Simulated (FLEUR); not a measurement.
**HfMoC2: 5 runs along one coordinate**

System: HfMoC2 (P4/mmm, 4 atoms in the cell).
Method: Kohn-Sham DFT of a periodic cell, LDA, all-electron, no spin polarisation (FLEUR MaX-R8.1 (later development tree)).

The 5 runs differ only in the geometry, by an even scaling of the cell at fixed fractional positions. The structure derives from a Materials Project entry.

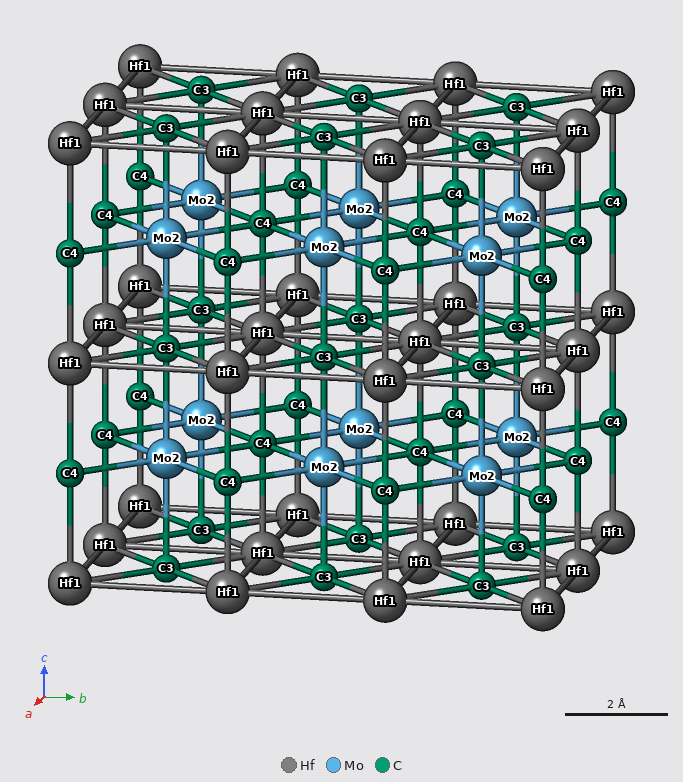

Figure 1. The structure of run 3 (ball-and-stick view of the cell of the calculation, repeated 2 × 3 × 2, seen slightly off an axis; atoms are numbered from 1 in the order of the input). An atom can appear more than once, as a periodic image.

## Input of run 3
```
<?xml version="1.0" encoding="UTF-8" standalone="no"?>
<fleurInput fleurInputVersion="0.39">
   <comment>
      HfMoC2                                                                                              
   </comment>
   <calculationSetup>
      <cutoffs Kmax="4.93" Gmax="15.3" GmaxXC="15.3" numbands="0"/>
      <scfLoop itmax="60" minDistance="0.00001" maxIterBroyd="15" imix="Anderson" alpha="0.05" precondParam="0.0" spinf="2.0" sdNocoIR="T"/>
      <coreElectrons ctail="T" frcor="F" kcrel="0" coretail_lmax="0"/>
      <xcFunctional name="vwn" relativisticCorrections="F"/>
      <magnetism jspins="1"/>
      <soc l_soc="F" theta="0.0" phi="0.0" spav="F"/>
      <expertModes spex="0" secvar="F"/>
      <geometryOptimization l_f="F" forcealpha="1.0" forcemix="BFGS" epsdisp="0.00001" epsforce="0.00001"/>
      <ldaU l_linMix="F" mixParam="0.05" spinf="1.0"/>
   </calculationSetup>
   <cell>
      <bzIntegration valenceElectrons="48.0" mode="hist" fermiSmearingEnergy="0.00183747">
         <kPointListSelection listName="default-1"/>
         <!-- k-points included here -->
         <xi:include xmlns:xi="http://www.w3.org/2001/XInclude" href="kpts.xml"> </xi:include>
      </bzIntegration>
      <!-- symmetry operations included here -->
      <xi:include xmlns:xi="http://www.w3.org/2001/XInclude" href="sym.xml"> </xi:include>
      <bulkLattice scale="1.0000000000">
         <bravaisMatrix>
            <row-1>    6.0309154177493056     0.0000000000000000     0.0000000000000000</row-1>
            <row-2>    0.0000000000000000     6.0309154177493056     0.0000000000000000</row-2>
            <row-3>    0.0000000000000000     0.0000000000000000     8.4757315839154348</row-3>
         </bravaisMatrix>
      </bulkLattice>
   </cell>
   <atomSpecies>
      <species name="Hafnium (Hf)" element="Hf" atomicNumber="72">
         <mtSphere radius="2.35" gridPoints="801" logIncrement="0.017"/>
         <atomicCutoffs lmax="10" lnonsphr="10"/>
         <electronConfig flipSpins="F">
            <coreConfig>(1s1/2) (2s1/2) (2p1/2) (2p3/2) (3s1/2) (3p1/2) (3p3/2) (4s1/2) (3d3/2) (3d5/2) (4p1/2) (4p3/2) (4d3/2) (4d5/2)</coreConfig>
            <valenceConfig>(5s1/2) (5p1/2) (5p3/2) (6s1/2) (4f5/2) (4f7/2) (5d3/2) (5d5/2)</valenceConfig>
            <stateOccupation state="(5d3/2)" spinUp="0.400000" spinDown="0.400000"/>
            <stateOccupation state="(5d5/2)" spinUp="0.600000" spinDown="0.600000"/>
         </electronConfig>
         <energyParameters s="6" p="6" d="5" f="4"/>
         <lo type="SCLO" l="0" n="5" eDeriv="0"/>
         <lo type="SCLO" l="1" n="5" eDeriv="0"/>
         <lo type="SCLO" l="2" n="5" eDeriv="2"/>
         <lo type="SCLO" l="3" n="4" eDeriv="2"/>
      </species>
      <species name="Molybdenum (Mo)" element="Mo" atomicNumber="42">
         <mtSphere radius="2.35" gridPoints="801" logIncrement="0.016"/>
         <atomicCutoffs lmax="10" lnonsphr="10"/>
         <electronConfig flipSpins="F">
            <coreConfig>(1s1/2) (2s1/2) (2p1/2) (2p3/2) (3s1/2) (3p1/2) (3p3/2) (3d3/2) (3d5/2)</coreConfig>
            <valenceConfig>(4s1/2) (4p1/2) (4p3/2) (5s1/2) (4d3/2) (4d5/2)</valenceConfig>
            <stateOccupation state="(5s1/2)" spinUp="0.500000" spinDown="0.500000"/>
            <stateOccupation state="(4d3/2)" spinUp="1.000000" spinDown="1.000000"/>
            <stateOccupation state="(4d5/2)" spinUp="1.500000" spinDown="1.500000"/>
         </electronConfig>
         <energyParameters s="5" p="5" d="4" f="4"/>
         <lo type="SCLO" l="0" n="4" eDeriv="0"/>
         <lo type="SCLO" l="1" n="4" eDeriv="0"/>
         <lo type="SCLO" l="1" n="4" eDeriv="1"/>
         <lo type="SCLO" l="2" n="4" eDeriv="2"/>
         <lo type="SCLO" l="3" n="4" eDeriv="2"/>
      </species>
      <species name="Carbon (C)" element="C" atomicNumber="6">
         <mtSphere radius="1.46" gridPoints="497" logIncrement="0.021"/>
         <atomicCutoffs lmax="8" lnonsphr="8"/>
         <electronConfig flipSpins="F">
            <coreConfig>(1s1/2)</coreConfig>
            <valenceConfig>(2s1/2) (2p1/2) (2p3/2)</valenceConfig>
            <stateOccupation state="(2p1/2)" spinUp="0.333333" spinDown="0.333333"/>
            <stateOccupation state="(2p3/2)" spinUp="0.666667" spinDown="0.666667"/>
         </electronConfig>
         <energyParameters s="2" p="2" d="3" f="4"/>
         <lo type="SCLO" l="0" n="2" eDeriv="2"/>
         <lo type="SCLO" l="1" n="2" eDeriv="2"/>
         <lo type="SCLO" l="2" n="3" eDeriv="2"/>
      </species>
   </atomSpecies>
   <atomGroups>
      <atomGroup species="Hafnium (Hf)">
         <relPos label="                   1">.0000000000 .0000000000 .0000000000</relPos>
         <force calculate="T" relaxXYZ="TTT"/>
      </atomGroup>
      <atomGroup species="Molybdenum (Mo)">
         <relPos label="                   2">1.000/2.000 1.000/2.000 1.000/2.000</relPos>
         <force calculate="T" relaxXYZ="TTT"/>
      </atomGroup>
      <atomGroup species="Carbon (C)">
         <relPos label="                   3">1.000/2.000 1.000/2.000 .0000000000</relPos>
         <force calculate="T" relaxXYZ="TTT"/>
      </atomGroup>
      <atomGroup species="Carbon (C)">
         <relPos label="                   4">.0000000000 .0000000000 1.000/2.000</relPos>
         <force calculate="T" relaxXYZ="TTT"/>
      </atomGroup>
   </atomGroups>
   <output dos="F" band="F" slice="F">
      <checks vchk="F" cdinf="F"/>
      <bandDOS minEnergy="-.5*Htr" maxEnergy="0.5*Htr" sigma="0.015" storeEVData="T"/>
      <vacuumDOS vacdos="F" integ="F" star="F" nstars="0" locx1="0.0" locy1="0.0" locx2="0.0" locy2="0.0" nstm="0" tworkf="0.0"/>
      <unfoldingBand unfoldBand="F" supercellX="1" supercellY="1" supercellZ="1"/>
      <plotting iplot="0" polar="F">
         <plot TwoD="T" vec1="  1.0  0.0  0.0" vec2="  0.0  1.0  0.0" vec3="  0.0  0.0  1.0" zero="  0.0  0.0  0.0" file="plot"/>
      </plotting>
      <chargeDensitySlicing numkpt="0" minEigenval="0.0" maxEigenval="0.0" nnne="0" pallst="F"/>
      <specialOutput eonly="F"/>
      <moessbauerParams electricFieldGradient="T" isomerShift="T" coreHyperfine="T" valenceHyperfine="T"/>
      <magneticCircularDichroism mcd="F" energyLo="-10.0" energyUp="0.0"/>
   </output>
  <!-- We include the file relax.xml here to enable relaxations (see documentation) -->
  <xi:include xmlns:xi="http://www.w3.org/2001/XInclude" href="relax.xml"> <xi:fallback/> </xi:include>
</fleurInput>
```

Command:
```bash
inpgen -f crystal.txt -profile fastHighL; fleur_MPI
```

Lattice vectors (Å) and fractional positions of run 3:
```
   3.191423    0.000000    0.000000
   0.000000    3.191423    0.000000
   0.000000    0.000000    4.485164
Hf  0.000000  0.000000  0.000000
Mo  0.500000  0.500000  0.500000
C   0.500000  0.500000  0.000000
C   0.000000  0.000000  0.500000
```

Run 4 has the same physical settings and fractional positions; its lattice vectors (Å) are:
```
   3.233420    0.000000    0.000000
   0.000000    3.233420    0.000000
   0.000000    0.000000    4.544186
```

## Results, with one run withheld

```tsv
run	volume per atom (Å³)	free energy per atom, from the lowest run given (meV)
1	10.735	0.00
2	10.964	0.03
3	11.421	25.84
4	11.877	?
5	12.106	116.51
```

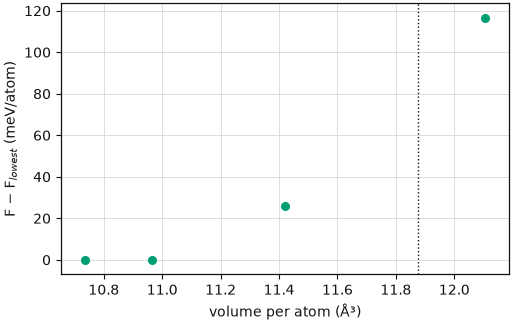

Figure 2. Free energy per atom of the runs given; the dotted line marks run 4.

What should run 4 give?

A quadratic polynomial in V^(−2/3) (the Birch–Murnaghan form), fitted to the 4 runs given, misses them by at most 0.03 meV per atom. With x = V^(−2/3) − 0.19874 Å⁻², it reads F = 15.009 − 6051.8 x + 5.6672e+05 x² (meV per atom). At run 4 it gives 80.17 meV per atom, and the run itself gives 80.32. The fit has its minimum at 10.847 Å³ per atom, where V d²F/dV² gives 310 GPa. Cell shape and fractional positions are held, so this is the stiffness under even scaling; the relaxed bulk modulus wasn't computed.

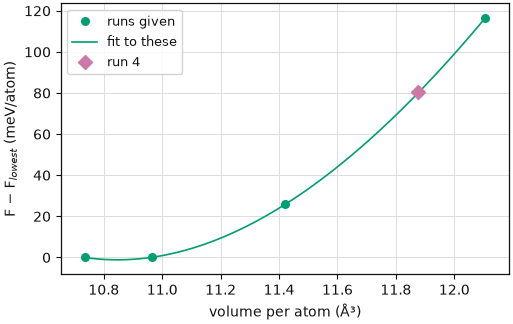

Figure 3. The fit and the withheld run.

## Output (run 4)
```
Welcome to FLEUR        (www.flapw.de)
      MaX-Release 8.1          (www.max-centre.eu)

 ========== k-point set info ==========
 Selected k-point list: default-1
 k-point list type: mesh
 8 x 8 x 6
 Number of k points: 60

 ------------Calculation Setup---------------------------
 Number of MPI-tasks      :            1
 Number of PE/node        :            1
 Number of OMP-threads    :            1
 Most efficient MPI parallelization for:
           1           2           3           4           5           6          10          12          15          20          30          60
 Additional eigenvalue parallelization possible
 Number of basis functions:          804
 Approximate size of matrices (H+S) per k-point:         0.010 GB
 --------------------------------------------------------

 Iteration:     1   Distance:      32.50580938 me/bohr^3

 Iteration:     2   Distance:      26.34765654 me/bohr^3

 Iteration:     3   Distance:      10.41148083 me/bohr^3

 Iteration:     4   Distance:       9.27092499 me/bohr^3

 Iteration:     5   Distance:      10.78874250 me/bohr^3

 Iteration:     6   Distance:       9.31566881 me/bohr^3

 Iteration:     7   Distance:       2.64968670 me/bohr^3

 Iteration:     8   Distance:       1.51756463 me/bohr^3

 Iteration:     9   Distance:       0.61282994 me/bohr^3

 Iteration:    10   Distance:       0.39956196 me/bohr^3

 Iteration:    11   Distance:       0.18947356 me/bohr^3

 Iteration:    12   Distance:       0.05016348 me/bohr^3

 Iteration:    13   Distance:       0.04303532 me/bohr^3

 Iteration:    14   Distance:       0.00773876 me/bohr^3

 Iteration:    15   Distance:       0.00461515 me/bohr^3

 Iteration:    16   Distance:       0.00387885 me/bohr^3

 Iteration:    17   Distance:       0.00258177 me/bohr^3

 Iteration:    18   Distance:       0.00066442 me/bohr^3

 Iteration:    19   Distance:       0.00028612 me/bohr^3

 Iteration:    20   Distance:       0.00012403 me/bohr^3

 Iteration:    21   Distance:       0.00008285 me/bohr^3

 Iteration:    22   Distance:       0.00003838 me/bohr^3

 Iteration:    23   Distance:       0.00001209 me/bohr^3

 Iteration:    24   Distance:       0.00000173 me/bohr^3

 ********************************************************************
 Run finished successfully
 Stop message:
   all done
 ********************************************************************
```

Notes: Spin–orbit coupling is left out, which matters for Hf.

Run times: 5 timed runs behind this (LDA equation of state; inputs of 4 atoms) took 5.6 to 6.8 min of wall time each (median 6.3 min), on one thread of Arm Neoverse V2. The hosts were shared with other jobs.
